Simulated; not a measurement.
Mg₂Ta₃N₅

Space group C2/c; the calculation finds a residual pressure of about −8 GPa at this fixed cell. The cell comes from a database of computed structures, not from a measurement.

```cif
data_structure
_symmetry_space_group_name_H-M 'P 1'
_symmetry_Int_Tables_number 1
_cell_length_a 5.3592
_cell_length_b 15.4989
_cell_length_c 5.3189
_cell_angle_alpha 90.000
_cell_angle_beta 109.142
_cell_angle_gamma 90.000
_cell_volume 417.37
loop_
_atom_site_label
_atom_site_type_symbol
_atom_site_fract_x
_atom_site_fract_y
_atom_site_fract_z
_atom_site_occupancy
Mg1 Mg 0.00000 0.44891 0.25000 1
Mg2 Mg 0.50000 0.94891 0.25000 1
Mg3 Mg 0.00000 0.55109 0.75000 1
Mg4 Mg 0.50000 0.05109 0.75000 1
Mg5 Mg 0.00000 0.25151 0.25000 1
Mg6 Mg 0.50000 0.75151 0.25000 1
Mg7 Mg 0.00000 0.74849 0.75000 1
Mg8 Mg 0.50000 0.24849 0.75000 1
Ta1 Ta 0.00000 0.85067 0.25000 1
Ta2 Ta 0.50000 0.35067 0.25000 1
Ta3 Ta 0.00000 0.35265 0.75000 1
Ta4 Ta 0.50000 0.85265 0.75000 1
Ta5 Ta 0.00000 0.04626 0.25000 1
Ta6 Ta 0.50000 0.54626 0.25000 1
Ta7 Ta 0.00000 0.95374 0.75000 1
Ta8 Ta 0.50000 0.45374 0.75000 1
Ta9 Ta 0.00000 0.64735 0.25000 1
Ta10 Ta 0.50000 0.14735 0.25000 1
Ta11 Ta 0.00000 0.14933 0.75000 1
Ta12 Ta 0.50000 0.64933 0.75000 1
N1 N 0.25484 0.34978 0.50032 1
N2 N 0.75484 0.84978 0.50032 1
N3 N 0.26045 0.95074 0.49820 1
N4 N 0.76045 0.45074 0.49820 1
N5 N 0.24516 0.84978 0.99968 1
N6 N 0.74516 0.34978 0.99968 1
N7 N 0.23955 0.54926 0.50180 1
N8 N 0.73955 0.04926 0.50180 1
N9 N 0.23955 0.45074 0.00180 1
N10 N 0.73955 0.95074 0.00180 1
N11 N 0.24516 0.15022 0.49968 1
N12 N 0.74516 0.65022 0.49968 1
N13 N 0.26045 0.04926 0.99820 1
N14 N 0.76045 0.54926 0.99820 1
N15 N 0.25000 0.75000 0.50000 1
N16 N 0.75000 0.25000 0.50000 1
N17 N 0.25484 0.65022 0.00032 1
N18 N 0.75484 0.15022 0.00032 1
N19 N 0.25000 0.25000 0.00000 1
N20 N 0.75000 0.75000 0.00000 1
```

Method: DFT PBEsol, scalar-relativistic, plane waves, PAW.

> What will a map of ρ − Σ ρ(atoms) show?

Mg–N (2.12 Å): Δρ is +0.02 e/Å³ at the midpoint (close to a masked core, so read it with care). N–Ta (2.15 Å): Δρ is +0.02 e/Å³ at the midpoint (close to a masked core, so read it with care). Ta–Ta (3.02 Å): Δρ is about zero at the midpoint. Mg–Ta (3.05 Å): Δρ is −0.02 e/Å³ at the midpoint. Over the whole cell, outside the masked cores, the largest gain lies at the edge of the masked core of N, and the largest loss lies at the edge of the masked core of Ta. In all about 0.25 e an atom is rearranged against the free atoms. Bader charges: Mg +1.70, Ta +1.91 to +2.08 and N −1.89 e.

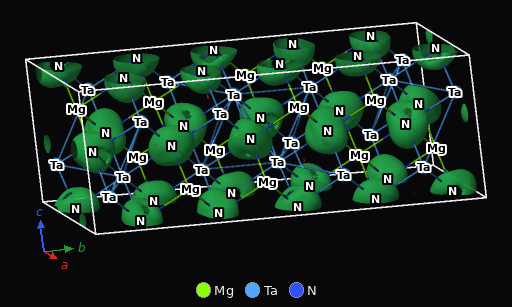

Computed deformation density: green surfaces at +0.1 and red ones at −0.1 e/Å³, in the conventional cell seen slightly off an axis (the regions close to the nuclei are left out).

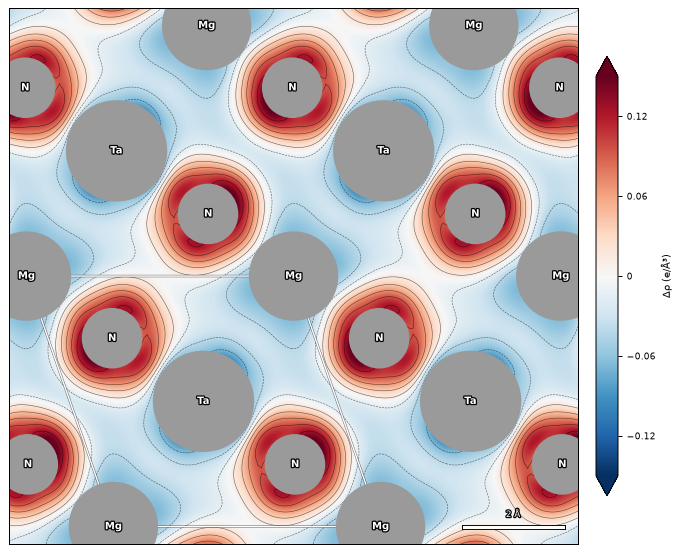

Computed deformation density: a map on the (010) plane of the conventional cell, with grey discs over the atomic cores.

Cores are masked to 0.9 Å (Mg), 1.0 Å (Ta) and 0.6 Å (N).

In a PAW calculation such maps are meaningful between the atoms, not at the nuclei.

The run took 2.5 min on 4 threads of Arm Neoverse N1 (shared host), peak memory 1.4 GiB.
